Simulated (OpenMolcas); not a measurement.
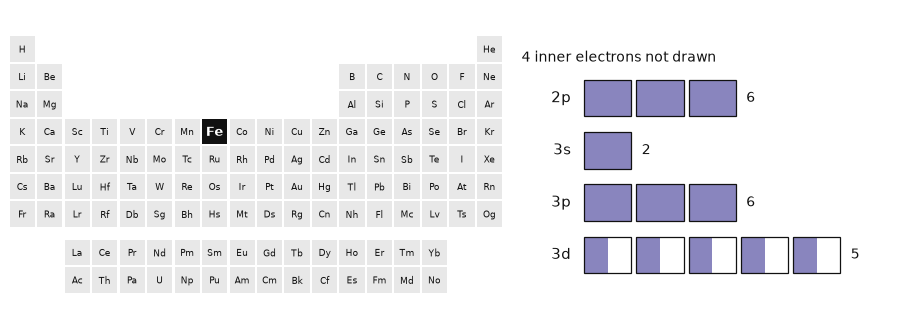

Left, the place of iron in the periodic table; right, the outer shells of the leading configuration of the lowest level: a box for each of the 2l + 1 orbitals, shaded by the share of the shell that is filled, with the electron count at the right.

**Fe³⁺: multiconfigurational calculation (part 1 of 2)**

System: Fe³⁺, among 5 point charges of −2.6 e at 1.81 Å, trigonal bipyramid (D3h), axial distortion 1.01, whose field is part of the energies.
Method: state-averaged CASSCF, active space 5 electrons in the shell 3d, basis ANO-RCC-VDZP, DKH2 scalar Hamiltonian, spin-orbit coupling by RASSI with atomic mean-field integrals (OpenMolcas).

## The input
```
&GATEWAY
Coord
1

Fe 0.0 0.0 0.0
Basis=ANO-RCC-VDZP
Group=NoSym
NoMove
AngMom=0.0 0.0 0.0
AMFI
XField
5 Angstrom 0
1.810000 0.000000 0.000000 -2.600000
-0.905000 1.567506 0.000000 -2.600000
-0.905000 -1.567506 0.000000 -2.600000
0.000000 0.000000 1.828100 -2.600000
0.000000 0.000000 -1.828100 -2.600000
&SEWARD
&RASSCF
FileOrb=start.orb
Symmetry=1
Spin=6
nActEl=5 0 0
Inactive=9
Ras2=5
CIRoot=1 1 1
SDav=1
CIMx=300
Iter=120 100
PrWF=0.3
OrbListing=Nothing
MaxOrb=0
SupSym
1
10 10 11 12 13 14 23 24 25 26 27
>>> COPY $Project.JobIph JOB001
&RASSCF
FileOrb=start.orb
Symmetry=1
Spin=4
nActEl=5 0 0
Inactive=9
Ras2=5
CIRoot=24 24 1
SDav=24
CIMx=300
Iter=120 100
PrWF=0.3
OrbListing=Nothing
MaxOrb=0
SupSym
1
10 10 11 12 13 14 23 24 25 26 27
>>> COPY $Project.JobIph JOB002
&RASSCF
FileOrb=start.orb
Symmetry=1
Spin=2
nActEl=5 0 0
Inactive=9
Ras2=5
CIRoot=75 75 1
SDav=75
CIMx=300
Iter=120 100
PrWF=0.3
OrbListing=Nothing
MaxOrb=0
SupSym
1
10 10 11 12 13 14 23 24 25 26 27
>>> COPY $Project.JobIph JOB003
&RASSI
NrOfJobIphs=3 1 24 75
1
1 2 3 4 5 6 7 8 9 10 11 12 13 14 15 16 17 18 19 20 21 22 23 24
1 2 3 4 5 6 7 8 9 10 11 12 13 14 15 16 17 18 19 20 21 22 23 24 25 26 27
28 29 30 31 32 33 34 35 36 37 38 39 40 41 42 43 44 45 46 47 48 49 50 51
52 53 54 55 56 57 58 59 60 61 62 63 64 65 66 67 68 69 70 71 72 73 74 75
IphNames
JOB001
JOB002
JOB003
EJob
SpinOrbit
DIPRint=1.0
SOCoupling=1000.0
Subsets=2
Property=9
'ANGMOM' 1 'ANGMOM' 2 'ANGMOM' 3 'MLTPL  1' 1 'MLTPL  1' 2 'MLTPL  1' 3
'AMFI' 1 'AMFI' 2 'AMFI' 3
SOProperty=3
'ANGMOM' 1 'ANGMOM' 2 'ANGMOM' 3
```

The file start.orb holds starting orbitals from an earlier step. A driver script formed the levels outside the program, from RASSI's spin-orbit matrix and the active-space energies, averaged over the components of each term or state.

Hardware: 1 thread of Intel Xeon (Granite Rapids), 64 GiB of memory available, shared host.

Command:
```bash
OMP_NUM_THREADS=1 MOLCAS_MEM=1689 MOLCAS_PROJECT=a pymolcas a.inp > a.log  # once for each step of the input, in one work folder
```

## The program's output (extracts)
```
--- SEWARD ---
Basis set label: FE.ANO-RCC...5S4P2D1F.

      Electronic valence basis set:
      ------------------
      Associated Effective Charge  26.000000 au
      Associated Actual Charge     26.000000 au
      Nuclear Model: Point charge

      Shell  nPrim  nBasis  Cartesian Spherical Contaminant
         s      21       5        X
         p      15       4        X
         d      10       2                 X
         f       6       1                 X
                  Relativistic Douglas-Kroll-Hess integrals:
                    - DKH order of Hamiltonian: 2
                    - DKH order of Properties : 0
                  Atomic mean-field integrals
--- RASSCF ---
Wave function specifications:
      -----------------------------

      Number of closed shell electrons          18
      Number of electrons in active shells       5
      Max number of holes in RAS1 space          0
      Max nr of electrons in RAS3 space          0
      Number of inactive orbitals                9
      Number of active orbitals                  5
      Number of secondary orbitals              20
      Spin quantum number                      2.5
      State symmetry                             1
Orbital specifications:
      -----------------------

      Symmetry species                           1
                                                 a
      Frozen orbitals                            0
      Inactive orbitals                          9
      Active orbitals                            5
      RAS1 orbitals                              0
      RAS2 orbitals                              5
      RAS3 orbitals                              0
      Secondary orbitals                        20
      Deleted orbitals                           0
      Number of basis functions                 34
      Number of CSFs                             1
      Number of root(s) required                 1
      Iter CI   SX   CI       RASSCF       Energy    max ROT     max BLB   max BLB  Level Ln srch  Step   QN
          iter iter root      energy       change     param      element    value   shift minimum  type update
 Nr of preliminary CI iterations:   1
      Total energies have been shifted. Add                -1000.00 au
        1   1    6    1  -280.57169821    0.00E+00  -2.07E-01*  12  25 1  4.06E-01*  0.00   0.00    SX    NO
        2   1    7    1  -280.80081276   -2.29E-01* -8.40E-02    8  21 1  2.84E-01*  0.00   0.00    SX    NO
        3   1    6    1  -280.82198899   -2.12E-02* -6.42E-02    9  22 1 -1.27E-01*  0.00   0.00    SX    NO
        4   1    6    1  -280.83246237   -1.05E-02*  4.26E-02    8  21 1  9.63E-02*  0.00   0.00    SX    NO
        5   1    6    1  -280.83597566   -3.51E-03* -1.67E-02    9  22 1 -6.50E-02*  0.00   0.58    LS   YES
        6   1    5    1  -280.84011029   -4.13E-03*  2.04E-03   13  26 1  3.44E-03*  0.00   1.08    QN   YES
        7   1    4    1  -280.84013924   -2.89E-05*  5.52E-05    8  21 1  5.57E-04*  0.00   1.01    QN   YES
        8   1    4    1  -280.84013937   -1.34E-07* -5.75E-06    8  21 1  5.94E-05   0.00   1.12    QN   YES
        9   1    2    1  -280.84013937   -1.66E-09  -8.24E-08    9  22 1 -5.73E-07   0.00   1.00    QN   YES
      Convergence after  9 iterations
       10   1    2    1  -280.84013937   -1.59E-12  -8.24E-08    9  22 1 -8.38E-08   0.00   1.00    QN   YES
      Natural orbitals and occupation numbers for root  1
      sym 1:   1.000000   1.000000   1.000000   1.000000   1.000000
::    RASSCF root number  1 Total energy:  -1280.84013937
--- RASSCF ---
Wave function specifications:
      -----------------------------

      Number of closed shell electrons          18
      Number of electrons in active shells       5
      Max number of holes in RAS1 space          0
      Max nr of electrons in RAS3 space          0
      Number of inactive orbitals                9
      Number of active orbitals                  5
      Number of secondary orbitals              20
      Spin quantum number                      1.5
      State symmetry                             1
Orbital specifications:
      -----------------------

      Symmetry species                           1
                                                 a
      Frozen orbitals                            0
      Inactive orbitals                          9
      Active orbitals                            5
      RAS1 orbitals                              0
      RAS2 orbitals                              5
      RAS3 orbitals                              0
      Secondary orbitals                        20
      Deleted orbitals                           0
      Number of basis functions                 34
      Number of CSFs                            24
      Number of root(s) required                24
      Iter CI   SX   CI       RASSCF       Energy    max ROT     max BLB   max BLB  Level Ln srch  Step   QN
          iter iter root      energy       change     param      element    value   shift minimum  type update
 Nr of preliminary CI iterations:   1
      Total energies have been shifted. Add                -1000.00 au
        1   1    3    0  -280.62389808    0.00E+00   2.01E-02   14  27 1 -2.37E-02*  0.00   0.00    SX    NO
        2   1    5    0  -280.62497461   -1.08E-03* -1.05E-02    7  21 1 -2.77E-02*  0.00   0.00    SX    NO
        3   1    5    0  -280.62524102   -2.66E-04*  8.08E-03    7  21 1  1.65E-02*  0.00   0.00    SX    NO
        4   1    5    0  -280.62536661   -1.26E-04* -5.74E-03    7  21 1 -1.23E-02*  0.00   0.00    SX    NO
        5   1    5    0  -280.62543384   -6.72E-05*  2.37E-03    7  21 1  8.77E-03*  0.00   0.58    LS   YES
        6   1    4    0  -280.62550430   -7.05E-05* -2.32E-05    9  22 1  9.24E-05   0.00   1.01    QN   YES
        7   1    3    0  -280.62550431   -7.22E-09   2.06E-07    6  15 1  9.37E-07   0.00   1.00    QN   YES
      Convergence after  7 iterations
        8   1    3    0  -280.62550431    2.05E-12   2.06E-07    6  15 1  1.21E-07   0.00   1.00    QN   YES
      Natural orbitals and occupation numbers for root  1
      sym 1:   0.948208   1.051792   0.179753   1.817518   1.002729
      Natural orbitals and occupation numbers for root  2
      sym 1:   0.948208   1.817518   0.179753   1.051792   1.002729
      Natural orbitals and occupation numbers for root  3
      sym 1:   1.250493   1.000000   0.749507   1.000000   1.000000
::    RASSCF root number  1 Total energy:  -1280.68612210
::    RASSCF root number  2 Total energy:  -1280.68612210
::    RASSCF root number  3 Total energy:  -1280.67478896
::    RASSCF root number  4 Total energy:  -1280.67478896
::    RASSCF root number  5 Total energy:  -1280.67154323
::    RASSCF root number  6 Total energy:  -1280.67154323
::    RASSCF root number  7 Total energy:  -1280.67069260
::    RASSCF root number  8 Total energy:  -1280.67069260
::    RASSCF root number  9 Total energy:  -1280.66997085
::    RASSCF root number 10 Total energy:  -1280.64516353
::    RASSCF root number 11 Total energy:  -1280.63894822
::    RASSCF root number 12 Total energy:  -1280.63894822
::    RASSCF root number 13 Total energy:  -1280.63615352
::    RASSCF root number 14 Total energy:  -1280.63615352
::    RASSCF root number 15 Total energy:  -1280.62848630
::    RASSCF root number 16 Total energy:  -1280.62362809
::    RASSCF root number 17 Total energy:  -1280.62362809
::    RASSCF root number 18 Total energy:  -1280.55986949
::    RASSCF root number 19 Total energy:  -1280.55866400
::    RASSCF root number 20 Total energy:  -1280.55866400
::    RASSCF root number 21 Total energy:  -1280.55231873
::    RASSCF root number 22 Total energy:  -1280.55231873
::    RASSCF root number 23 Total energy:  -1280.54144716
::    RASSCF root number 24 Total energy:  -1280.54144716
--- RASSCF ---
Wave function specifications:
      -----------------------------

      Number of closed shell electrons          18
      Number of electrons in active shells       5
      Max number of holes in RAS1 space          0
      Max nr of electrons in RAS3 space          0
      Number of inactive orbitals                9
      Number of active orbitals                  5
      Number of secondary orbitals              20
      Spin quantum number                      0.5
      State symmetry                             1
Orbital specifications:
      -----------------------

      Symmetry species                           1
                                                 a
      Frozen orbitals                            0
      Inactive orbitals                          9
      Active orbitals                            5
      RAS1 orbitals                              0
      RAS2 orbitals                              5
      RAS3 orbitals                              0
      Secondary orbitals                        20
      Deleted orbitals                           0
      Number of basis functions                 34
      Number of CSFs                            75
      Number of root(s) required                75
      Iter CI   SX   CI       RASSCF       Energy    max ROT     max BLB   max BLB  Level Ln srch  Step   QN
          iter iter root      energy       change     param      element    value   shift minimum  type update
 Nr of preliminary CI iterations:   1
      Total energies have been shifted. Add                -1000.00 au
        1   1    4    0  -280.49769062    0.00E+00  -1.20E-02   14  27 1 -1.44E-02*  0.00   0.00    SX    NO
        2   1    5    0  -280.49808323   -3.93E-04*  6.30E-03    7  21 1 -1.68E-02*  0.00   0.00    SX    NO
        3   1    5    0  -280.49817800   -9.48E-05*  4.87E-03    8  20 1  9.92E-03*  0.00   0.00    SX    NO
        4   1    5    0  -280.49822377   -4.58E-05*  3.46E-03    8  20 1 -7.43E-03*  0.00   0.00    SX    NO
        5   1    5    0  -280.49824795   -2.42E-05* -1.44E-03    8  20 1  5.31E-03*  0.00   0.58    LS   YES
        6   1    4    0  -280.49827371   -2.58E-05* -1.04E-05    9  22 1  2.28E-05   0.00   1.01    QN   YES
        7   1    2    0  -280.49827371   -1.08E-09   3.12E-07    7  21 1 -1.54E-06   0.00   1.02    QN   YES
      Convergence after  7 iterations
        8   1    2    0  -280.49827371   -1.59E-12   3.12E-07    7  21 1 -1.83E-07   0.00   1.02    QN   YES
      Natural orbitals and occupation numbers for root  1
      sym 1:   0.239576   1.380212   1.000000   1.380212   1.000000
      Natural orbitals and occupation numbers for root  2
      sym 1:   0.239576   1.380212   1.000000   1.380212   1.000000
      Natural orbitals and occupation numbers for root  3
      sym 1:   0.319163   1.498942   1.050388   1.498942   0.632564
::    RASSCF root number  1 Total energy:  -1280.61279777
::    RASSCF root number  2 Total energy:  -1280.61279777
::    RASSCF root number  3 Total energy:  -1280.61099340
::    RASSCF root number  4 Total energy:  -1280.61099340
::    RASSCF root number  5 Total energy:  -1280.60705872
::    RASSCF root number  6 Total energy:  -1280.60705872
::    RASSCF root number  7 Total energy:  -1280.60612099
::    RASSCF root number  8 Total energy:  -1280.60612099
::    RASSCF root number  9 Total energy:  -1280.60125111
::    RASSCF root number 10 Total energy:  -1280.60043293
::    RASSCF root number 11 Total energy:  -1280.60043293
::    RASSCF root number 12 Total energy:  -1280.60000451
::    RASSCF root number 13 Total energy:  -1280.60000451
::    RASSCF root number 14 Total energy:  -1280.58866556
::    RASSCF root number 15 Total energy:  -1280.58866556
::    RASSCF root number 16 Total energy:  -1280.57612142
::    RASSCF root number 17 Total energy:  -1280.57612142
::    RASSCF root number 18 Total energy:  -1280.56906113
::    RASSCF root number 19 Total energy:  -1280.56636387
::    RASSCF root number 20 Total energy:  -1280.56295878
::    RASSCF root number 21 Total energy:  -1280.56295878
::    RASSCF root number 22 Total energy:  -1280.56272980
::    RASSCF root number 23 Total energy:  -1280.56272980
::    RASSCF root number 24 Total energy:  -1280.55850013
::    RASSCF root number 25 Total energy:  -1280.55850013
::    RASSCF root number 26 Total energy:  -1280.55481500
::    RASSCF root number 27 Total energy:  -1280.55481500
::    RASSCF root number 28 Total energy:  -1280.54896504
::    RASSCF root number 29 Total energy:  -1280.54836637
::    RASSCF root number 30 Total energy:  -1280.54836637
```

(Continued in part 2.) Outcome of the run: converged.

The OpenMolcas run behind this took 24 s on one thread of Intel Xeon 6975P-C (Granite Rapids). The machine was shared with other jobs.
